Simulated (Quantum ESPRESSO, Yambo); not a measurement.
# A GW chain in Yambo: AgBr (Fm-3m), part 2 of 2

Aim: the G0W0 gap of AgBr (Fm-3m) on PBE, step by step.

Quantum ESPRESSO 7.5 and Yambo 5.3.0; PBE and many-body steps on it, plane waves. Known limits of the many-body steps: not at the basis limit; d shell near the gap, gap tends to lie low; no spin-orbit coupling; coarse k mesh.

So far. Step 3 (Bands along the symmetry lines): The gap is 0.672 eV, as in the run before at this level. Step 4 (Empty states on the mesh, 4×4×4 mesh, 215 bands): On this mesh the gap is 0.672 eV.

The database entry behind the starting cell differs from later determinations by our own check (about 0.6 % short of the room-temperature cell), so it need not match the best structure at ambient conditions.

## Step 5: Conversion and set-up

This step: Yambo 5.3.0; conversion and set-up on PBE, plane waves, norm-conserving pseudopotentials.

The states are converted to the many-body program's format and the q mesh is built.

Run with:

```
$ (cd o/x.save; p2y > p2y.log; mv SAVE ../..); yambo > setup.log
```

The log of the run:

```text
 Yambo, version 5.3.0

 [02] CORE Variables Setup
 =========================

  [02.01] Unit cells
  ==================

  Cell kind             :  FCC
  Atoms in the cell     :  Ag  Br
  number of Ag atoms    :  1
  number of Br atoms    :  1

  List of atomic masses
  Mass of Ag    :  107.8700
  Mass of Br    :  79.90400

  List of atomic coordinates    : [cc]
  Ag1       :  0.000000  0.000000  0.000000  order 1
  Br1       :  5.423797  5.423797  5.423797  order 2

  Alat factors          :  5.423797  5.423797  5.423797 [a.u.]
  Direct lattice volume :  319.1100 [a.u.]
  Direct lattice vectors:  A[ 1 ]  A[ 2 ]  A[ 3 ]
   A[ 1 ]: -0.000000  1.000000  1.000000  [iru]
  -0.000000  5.423797  5.423797  [cc]
   A[ 2 ]:  1.000000  0.000000  1.000000  [iru]
   5.423797  0.000000  5.423797  [cc]
   A[ 3 ]:  1.000000  1.000000  0.000000  [iru]
   5.423797  5.423797  0.000000  [cc]

  Recip. lattice volume :  0.777319 [a.u.]
  Recip. lattice vectors:  B[ 1 ]  B[ 2 ]  B[ 3 ]
   B[ 1 ]: -0.500000  0.500000  0.500000  [iku]
  -0.579224  0.579224  0.579224  [cc]
   B[ 2 ]:  0.500000 -0.500000  0.500000  [iku]
   0.579224 -0.579224  0.579224  [cc]
   B[ 3 ]:  0.500000  0.500000 -0.500000  [iku]
   0.579224  0.579224 -0.579224  [cc]

  [02.02] Symmetries
  ==================

  Inversion symmetry    : yes
  Spatial inversion     : yes
  Inversion index       :  25
  K-space Time-reversal : no
  Magnetic symmetries   : no
  Group table correct   : yes
  Symmetries units      :  [cc]

   [S  1]:   1.0000     -0.32899E-17 -0.32899E-17 -0.32899E-17   1.0000      0.32899E-17  0.32899E-17  0.32899E-17   1.0000
   [S  2]:  -1.0000      0.32899E-17 -0.32899E-17  0.32899E-17  -1.0000      0.32899E-17 -0.32899E-17 -0.32899E-17   1.0000
   [S  3]:  -1.0000     -0.32899E-17  0.32899E-17  0.32899E-17   1.0000     -0.32899E-17 -0.32899E-17  0.32899E-17  -1.0000
[...]
[... 36 further rows ...]
   [S 47]: -0.32899E-17   1.0000      0.32899E-17  0.32899E-17 -0.32899E-17  -1.0000       1.0000      0.32899E-17 -0.32899E-17
   [S 48]: -0.32899E-17  -1.0000     -0.32899E-17  0.32899E-17  0.32899E-17   1.0000       1.0000     -0.32899E-17  0.32899E-17

  [02.03] Reciprocal space
  ========================

  nG shells         :  304
  nG charge         :  28571
  nG WFs            :   4433
  nC WFs            :   3591
  G-vecs. in first 30 shells:  [ Number ]
     1    9   15   27   51   59   65   89  113
    137   169   181   229   259   283   307   331   339
    387   411   459   531   537   561   609   645   701
    725   749   821
  ...
  Shell energy in first 30 shells:  [ mHa ]
    0.00000      503.250      671.000      1342.00      1845.25      2013.00      2684.00      3187.25      3355.00
    4026.00      4529.25      5368.00      5871.25      6039.00      6710.00      7213.25      7381.01      8052.01
[...]
BZ  K-points                                      :   64

  K/Q-points units:
  rlu = crystal or reduced units; cc = cartesian coordinates; iku = interal k-units

  K [1]          [rlu]:  0.000000  0.000000  0.000000
         WF components:   3527
  K [2]          [rlu]: -0.51475E-17 -0.51475E-17  0.25000
         WF components:   3590
  K [3]          [rlu]:  0.10295E-16  0.10295E-16 -0.50000
         WF components:   3582
  K [4]          [rlu]: -0.11010E-17  0.25000      0.25000
         WF components:   3591
  K [5]          [rlu]:  0.19239E-16  0.25000     -0.50000
         WF components:   3570
  [... 2 further k-points ...]
  K [8]          [rlu]:  0.250000 -0.500000 -0.250000
         WF components:   3552

  [02.05] Energies & Occupations
  ==============================

  [X] === General ===
  [X] Electronic Temperature                        :  0.000000  0.000000 [eV K]
  [X] Bosonic    Temperature                        :  0.000000  0.000000 [eV K]
  [X] Finite Temperature mode                       : no
  [X] El. density                                   :  0.76131E+24 [cm-3]
  [X] Fermi Level                                   :  9.717580 [eV]

  [X] === Gaps and Widths ===
  [X] Conduction Band Min                           :  0.672400 [eV]
  [X] Valence Band Max                              :  0.000000 [eV]
  [X] Filled Bands                                  :  18
  [X] Empty Bands                                   :   19  215
  [X] Direct Gap                                    :  2.604421 [eV]
  [X] Direct Gap localized at k                     :  1
  [X] Indirect Gap                                  :  0.672400 [eV]
  [X] Indirect Gap between kpts                     :  3  1
  [X] Last valence band width                       :  2.284116 [eV]
  [X] 1st conduction band width                     :  4.310293 [eV]

  E @ K [1]:  [eV]
  -90.14462 -60.67651 -60.67651 -60.67605 -60.67605 -60.67605 -53.66629 -53.66629
  -53.66629 -15.08413  -2.79598  -2.79598  -2.79598  -2.79495  -2.79495  -1.93202
   -1.93202  -1.93202   0.67240   9.92860   9.92860   9.92860  11.18041  11.80938
[...]
occ @ K [1]
[...]
E @ K [2]:  [eV]
[...]
occ @ K [2]
[...]
E @ K [3]:  [eV]
[...]
occ @ K [3]
[...]
E @ K [4]:  [eV]
[...]
occ @ K [4]
[...]
E @ K [5]:  [eV]
[...]
occ @ K [5]
[...]
[... 2 further k-points ...]
  E @ K [8]:  [eV]
[...]
occ @ K [8]
[...]
0.000000  0.000000  0.000000  0.000000  0.000000  0.000000  0.000000  0.000000
   0.000000  0.000000  0.000000  0.000000  0.000000  0.000000  0.000000  0.000000

 [03] Transferred momenta grid and indexing
 ==========================================

 IBZ Q-points                                      :   8
 BZ  Q-points                                      :   64

 K/Q-points units:
 rlu = crystal or reduced units; cc = cartesian coordinates; iku = interal k-units

 Q [1]          [rlu]:  0.000000  0.000000  0.000000
 Q [2]          [rlu]:  0.11377E-17  0.11377E-17  0.25000
 Q [3]          [rlu]: -0.22755E-17 -0.22755E-17 -0.50000
[...]
Q [7]          [rlu]:  0.22019E-17 -0.50000     -0.50000
 Q [8]          [rlu]:  0.250000 -0.500000 -0.250000

  [03.01] X indexes
  =================

   [03.01.01] Sigma indexes
   ========================

 [06] Game Over & Game summary
```

## Step 6: Screening and self-energy, 4×4×4 mesh, 215 bands, screening to 210.9 eV

Now the one-shot GW correction: screening in the RPA, then the self-energy of the levels asked for.

This step: G0W0 on PBE, plane waves, norm-conserving pseudopotentials.

gw1.in

```
HF_and_locXC
gw0
dyson
ppa
em1d
rim_cut
RandQpts= 1000000
RandGvec= 1 RL
EXXRLvcs= 76 Ry
VXCRLvcs= 304 Ry
Chimod= "HARTREE"
% BndsRnXp
 1 | 215 |
%
NGsBlkXp= 15.5 Ry
% LongDrXp
 1 | 1 | 1 |
%
% GbndRnge
 1 | 215 |
%
DysSolver= "n"
ExtendOut
PPAPntXp= 27.21138 eV
% QPkrange
 1 | 8 | 11 | 23 |
%
```

Run with:

```
$ OMP_NUM_THREADS=1 mpirun -n 4 yambo -F gw1.in -J gw1 -C gw1 > gw1.log
```

The log of the run:

```text
 Yambo, version 5.3.0

 [02] CORE Variables Setup
 =========================

  [... cell, symmetries and grids as in the set-up ...]

  [02.05] Energies & Occupations
  ==============================

  [X] === General ===
  [X] Electronic Temperature                        :  0.000000  0.000000 [eV K]
  [X] Bosonic    Temperature                        :  0.000000  0.000000 [eV K]
  [X] Finite Temperature mode                       : no
  [X] El. density                                   :  0.76131E+24 [cm-3]
  [X] Fermi Level                                   :  9.717580 [eV]

  [X] === Gaps and Widths ===
  [X] Conduction Band Min                           :  0.672400 [eV]
  [X] Valence Band Max                              :  0.000000 [eV]
  [X] Filled Bands                                  :  18
  [X] Empty Bands                                   :   19  215
  [X] Direct Gap                                    :  2.604421 [eV]
  [X] Direct Gap localized at k                     :  1
  [X] Indirect Gap                                  :  0.672400 [eV]
  [X] Indirect Gap between kpts                     :  3  1
  [X] Last valence band width                       :  2.284116 [eV]
  [X] 1st conduction band width                     :  4.310293 [eV]

 [03] Transferred momenta grid and indexing
 ==========================================

 IBZ Q-points                                      :   8
 BZ  Q-points                                      :   64

 K/Q-points units:
 rlu = crystal or reduced units; cc = cartesian coordinates; iku = interal k-units

 Q [1]          [rlu]:  0.000000  0.000000  0.000000
 Q [2]          [rlu]:  0.11377E-17  0.11377E-17  0.25000
 Q [3]          [rlu]: -0.22755E-17 -0.22755E-17 -0.50000
 Q [4]          [rlu]: -0.11010E-17  0.25000      0.25000
 Q [5]          [rlu]:  0.15016E-16  0.25000      0.50000
 Q [6]          [rlu]: -0.22755E-17  0.25000     -0.25000
 Q [7]          [rlu]:  0.22019E-17 -0.50000     -0.50000
 Q [8]          [rlu]:  0.250000 -0.500000 -0.250000

 [04] Coloumb potential Random Integration (RIM)
 ===============================================

  [04.01] RIM initialization
  ==========================

  * Diagonal components only detected *

  8 x (sBL volume)        :  0.097165 [a.u.]
  sBZ random points       :  1000000
  Points outside the sBZ  :   7968281
  RL volume               :  0.777319 [a.u.]
  Integrated volume       :  0.780413 [a.u.]

  [04.02] RIM integrals
  =====================

  Gamma point sphere radius             :  0.083391 [a.u.]
  Points outside the sphere             :   800476
  [Int_sBZ(q=0) 1/q^2]*(Vol_sBZ)^(-1/3) =:  7.776341
                                 should be <:  7.795600

  Summary of Coulomb integrals for non-metallic bands |Q|[au] RIM/Bare

  Q [1] 0.100000E-4 0.997530 * Q [2] 0.250811 1.068455
  Q [4] 0.289612 1.066792 * Q [6] 0.409573 1.029758
  Q [5] 0.480267 1.022667 * Q [3] 0.501623 1.020719
  Q [7] 0.579224 1.017590 * Q [8] 0.647592 1.014588

 [05] Dipoles
 ============

  [05.01] Setup: observables and procedures
  =========================================

 [06] Dynamic Dielectric Matrix (PPA)
 ====================================

 [WR./gw1//ndb.pp]---------------------------------------------------------------
  Brillouin Zone Q/K grids (IBZ/BZ)                :    8   64    8   64
  RL vectors                                       :   4477 [WF]
  Coulomb cutoff potential                         : none
  Electronic Temperature                           :  0.000000 [K]
  Bosonic    Temperature                           :  0.000000 [K]
  PPA    diel. fun.  energies                      : Perdew, Burke & Ernzerhof(X)+Perdew, Burke & Ernzerhof(C)
  wavefunctions                                    : Perdew, Burke & Ernzerhof(X)+Perdew, Burke & Ernzerhof(C)
  Global Gauge                                     : length
  X matrix size                                    :   339
  X band range                                     :    1  215
  X e/h energy range                               : -1.000000 -1.000000 [eV]
  X Time ordering                                  : R
  X Hxc Kernel                                     : HARTREE
  X Drude frequency                                :  0.000000  0.000000
  X poles                                          :  100.0000 [o/o]
  RL vectors in the sum                            :   4477
  [r,Vnl] included                                 : yes
  Field direction                                  :  0.577350E-5  0.577350E-5  0.577350E-5
  BZ energy Double Grid                            : no
  BZ energy DbGd points                            : 0
  BZ Q point size factor                           : -1.000000
  X Optical Averaged directions                    : none

 [07] Local Exchange-Correlation + Non-Local Fock
 ================================================

 [VXC] Plane waves :  28571
 [EXS] Plane waves :   3647

 QP @ state[ 1 ] K range:   1   8
 QP @ state[ 1 ] b range:  11  23

 [xc] Functional : Perdew, Burke & Ernzerhof(X)+Perdew, Burke & Ernzerhof(C)
 [xc] LIBXC used to calculate xc functional
  PP Number of Atomic Species                      :  2
  NLCC RL compoments                               :  28571
  PP Number of Atomic Species                      :  2
  NLCC RL compoments                               :  28571

 [xc] E_xc :  -26.50683 [Ha]
      E_xc :  -53.01365 [Ry]

  Local XC kind (lXC) : Perdew, Burke & Ernzerhof(X)+Perdew, Burke & Ernzerhof(C)
  Non-Local XC kind (nlXC) : Hartree-Fock

  Corrections @ K [1] :  [eV]
 <11|nlXC|11> = -29.88157  0.94323E-17 <11|lXC|11> = -23.18781  0.75527E-15
 <12|nlXC|12> = -29.88155 -0.28777E-17 <12|lXC|12> = -23.18781 -0.37763E-15
 <13|nlXC|13> = -29.88191  0.40195E-17 <13|lXC|13> = -23.18781  0.000000
 <14|nlXC|14> = -30.37158 -0.11190E-16 <14|lXC|14> = -23.53652  0.37763E-15
 <15|nlXC|15> = -30.37139 -0.22098E-16 <15|lXC|15> = -23.53652  0.37763E-15
 <16|nlXC|16> = -19.87256  0.28923E-17 <16|lXC|16> = -14.93821  0.47204E-16
 <17|nlXC|17> = -19.87242 -0.92665E-17 <17|lXC|17> = -14.93821 -0.11801E-16
 <18|nlXC|18> = -19.87260  0.23422E-17 <18|lXC|18> = -14.93821 -0.94408E-16
 <19|nlXC|19> = -7.964384  0.11883E-17 <19|lXC|19> = -11.69944 -0.47204E-16
 <20|nlXC|20> = -6.579158 -0.87145E-18 <20|lXC|20> = -11.72707  0.000000
[...]
Corrections @ K [2] :  [eV]
[...]
Corrections @ K [3] :  [eV]
[...]
Corrections @ K [4] :  [eV]
[...]
Corrections @ K [5] :  [eV]
[...]
[... 2 further k-points ...]
  Corrections @ K [8] :  [eV]
[...]
<19|nlXC|19> = -9.933830 -0.21795E-18 <19|lXC|19> = -13.91704  0.48679E-16
 <20|nlXC|20> = -5.574179  0.57439E-18 <20|lXC|20> = -10.65783  0.10621E-15
 <21|nlXC|21> = -6.909718  0.25930E-18 <21|lXC|21> = -11.20191  0.82607E-16
 <22|nlXC|22> = -6.909452  0.12187E-17 <22|lXC|22> = -11.20191  0.14161E-15
 <23|nlXC|23> = -5.729003  0.32238E-18 <23|lXC|23> = -11.44305 -0.70806E-16

  [07.01] Hartree-Fock occupations report
  =======================================

  [Hartree-Fock] === General ===
  [Hartree-Fock] Electronic Temperature             :  0.000000  0.000000 [eV K]
  [Hartree-Fock] Bosonic    Temperature             :  0.000000  0.000000 [eV K]
  [Hartree-Fock] Finite Temperature mode            : no
  [Hartree-Fock] El. density                        :  0.76131E+24 [cm-3]
  [Hartree-Fock] Fermi Level                        :  9.717580 [eV]

  [Hartree-Fock] === Gaps and Widths ===
  [Hartree-Fock] Conduction Band Min                :  4.407454 [eV]
  [Hartree-Fock] Valence Band Max                   : -5.181533 [eV]
  [Hartree-Fock] Filled Bands                       :  18
  [Hartree-Fock] Empty Bands                        :   19  215
  [Hartree-Fock] Direct Gap                         :  11.27386 [eV]
  [Hartree-Fock] Direct Gap localized at k          :  1
  [Hartree-Fock] Indirect Gap                       :  9.588987 [eV]
  [Hartree-Fock] Indirect Gap between kpts          :  3  1
  [Hartree-Fock] Last valence band width            :  3.913274 [eV]
  [Hartree-Fock] 1st conduction band width          :  4.579438 [eV]

 [08] Dyson equation: Newton solver
 ==================================

  [08.01] G0W0 (W PPA)
  ====================

  [  GW  ] Bands range     :    1  215
  [GW/PPA] G damping       :  0.100000 [eV]

  QP @ state[ 1 ] K range:   1   8
  QP @ state[ 1 ] b range:  11  23

   Sc/G bands                                       :    1  215
   Sc/G damping                                     :  0.100000 ev
   Sc bands terminator                              : no
   Sx RL components                                 :   3647

   QP @ state[ 1 ] K range                          :   1   8
   QP @ state[ 1 ] b range                          :  11  23
   GF energies kind                                 : Perdew, Burke & Ernzerhof(X)+Perdew, Burke & Ernzerhof(C)
   GF WF`s kind                                     : Perdew, Burke & Ernzerhof(X)+Perdew, Burke & Ernzerhof(C)
   Xs energies kind                                 : Perdew, Burke & Ernzerhof(X)+Perdew, Burke & Ernzerhof(C)
   Xs WF`s kind                                     : Perdew, Burke & Ernzerhof(X)+Perdew, Burke & Ernzerhof(C)

 [11] Game Over & Game summary
```

This step gave:

| Quantity | Value |
| --- | --- |
| G0W0 gap on the mesh | 2.068 eV |
| starting gap on the mesh | 0.6724 eV |
| k of the valence top | 0, 0, -0.5 |
| k of the conduction bottom | 0, 0, 0 |
| least direct G0W0 gap on the computed points | 4.515 eV |
| Z at the valence top | 0.8017 |
| Z at the conduction bottom | 0.8278 |

The gap on the mesh goes from 0.67 eV to 2.07 eV, a correction of +1.40 eV.

Limits: finite bands, cutoff and mesh; d shell near the gap, gap tends to lie low; no spin-orbit coupling; coarse k mesh. v1 is the top filled band, c1 the lowest empty one. Levels before and after the correction, in eV, zero at the valence-band top of each column:

```tsv
	conduction bottom	valence top
Kohn-Sham	0.67	0.00
G0W0	2.07	0.00
```

```tsv
	level	energy (eV)
Kohn-Sham	Γ v3-v1	-1.932
Kohn-Sham	Γ c1	0.672
Kohn-Sham	Γ c2-c3	9.929
Kohn-Sham	(0 0 -0.5) v3	-2.148
Kohn-Sham	(0 0 -0.5) v2-v1	0.000
Kohn-Sham	(0 0 -0.5) c1	3.740
Kohn-Sham	(0 0 -0.5) c2	6.595
Kohn-Sham	(0 0 -0.5) c3	6.775
G0W0	Γ v3-v1	-2.447
G0W0	Γ c1	2.068
G0W0	Γ c2-c3	11.913
G0W0	(0 0 -0.5) v3	-1.857
G0W0	(0 0 -0.5) v2-v1	0.000
G0W0	(0 0 -0.5) c1	5.154
G0W0	(0 0 -0.5) c2	8.068
G0W0	(0 0 -0.5) c3	8.559
```

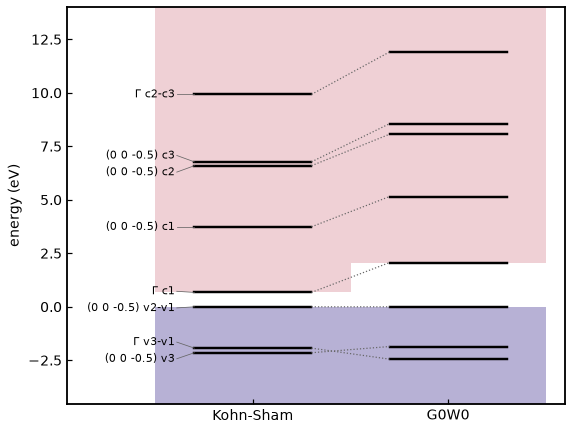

Levels before and after the correction. Shaded: valence and conduction bands.

## Step 7: Where the time went

Times are wall times on the hardware named with each run, good to a factor of about two.

```tsv
step	time	memory (GiB)
ground state	7.2 s	0.27
bands along the symmetry lines	5.6 s	0.22
empty states on the mesh	18 s	0.46
```

## Step 8: What came out

```yaml
pbe_gap: 0.67 eV, indirect
g0w0_gap_on_the_mesh: 2.07 eV
gw_settings: 4×4×4 mesh, 215 bands, screening to 210.9 eV, Godby-Needs plasmon pole
known_limits: not at the basis limit; d shell near the gap, gap tends to lie low; no spin-orbit coupling; coarse k mesh
```

What this shows: G0W0 moves the gap on the mesh from 0.67 eV to 2.07 eV (+1.40 eV), with Z of 0.80 and 0.83 at the edges. The dearest step here is «screening and self-energy». Bands and cutoff are finite, so the gap is not at the basis limit. The miss can reach some tenths of an eV and take either sign; the mesh is an error of its own. The 4×4×4 mesh is coarse for this cell, which bears on the long-range parts of exchange and screening. A d shell, filled or nearly so, lies near the gap. One-shot GW converges very slowly in bands there, not always from below, and on a semilocal start the gap tends to come out low; starts rich in exact exchange can overshoot instead. The many-body steps are scalar-relativistic: spin-orbit coupling is not in them.

[Paths, hosts, dates, memory and timing lines, banners, echoed tables and standing remarks are left out of the program output.]

[Logs are printed without paths, hosts, clocks, repeated set-up lines and the standing remarks that a program may print on its own settings, such as how far it seeks lower states.]

[Runs of the session that timed out or met a known fault of the program may be left out.]

[Hosts, paths, dates, database ids (printed as entryN), source tags and the programs' standing remarks are cut or masked in the printed files.]
